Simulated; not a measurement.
## BN: pressure against volume, fitted and tested on a withheld row

System: BN, 1 B and 1 N in the cell, space group F-43m. From the study “BN (F-43m): phonons against volume”.

Method: DFT LDA, scalar-relativistic, plane waves, PAW; PAW set soft_1. Settings shared by all rows: cutoff 420 eV, 12×12×12 k-mesh, fixed occupations, search for lower states off, PAW set soft 1.

Each row is one run; the cell is scaled evenly and the fractional positions agree within 0.0002.

The table, with one value held back (times on 8 threads of Arm Neoverse N1, shared host):

```tsv
volume (Å³/atom)	pressure (GPa)	time
5.5626	12.91	0.42 s
5.6486	?	0.53 s
5.8206	-5.83	0.41 s
5.9067	-11.25	0.43 s
6.0214	-17.92	0.42 s
```

Q: Fit the rows given and predict the pressure at volume = 5.6486 Å³/atom.

**Law.** The bulk modulus is B = −dP/d ln V, and it changes with volume, so the pressure is fitted as a parabola in u = ln(V/5.8206). In symbols, P = c0 + c1 u + c2 u², with pressure in GPa.

**Fit.** Least squares on 4 rows gives c0 = -5.8224, c1 = -380.798 and c2 = 713.737.

```tsv
volume (Å³/atom)	u	computed	fit	computed − fit
5.5626	-0.045338	12.91	12.909	0.001
5.8206	0	-5.83	-5.822	-0.008
5.9067	0.014684	-11.25	-11.260	0.010
6.0214	0.033916	-17.92	-17.917	-0.003
```

At V = 5.8206, where u = 0, the slope gives B = −dP/d ln V = 381 GPa. The fit crosses zero pressure at u = -0.0149, V = 5.735 Å³/atom.

**Prediction.** At volume = 5.6486 Å³/atom, u = -0.029996, so the law predicts 6.242 GPa. The computed value is 6.23 GPa, 0.012 below the prediction (0.2 % of it). The row lies between fitted rows, so this is an interpolation.

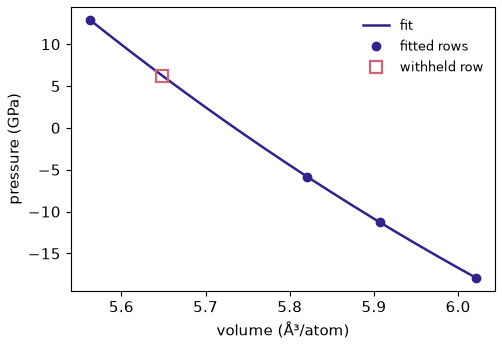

The rows, the fitted law and the withheld row.

[Logs are printed without paths, hosts, clocks, repeated set-up lines and the standing remarks that a program may print on its own settings, such as how far it seeks lower states.]

[Hosts, paths, dates, database ids (printed as entryN), source tags and the programs' standing remarks are cut or masked in the printed files.]

[A step with changed settings may run another functional than the one named; its input shows which.]
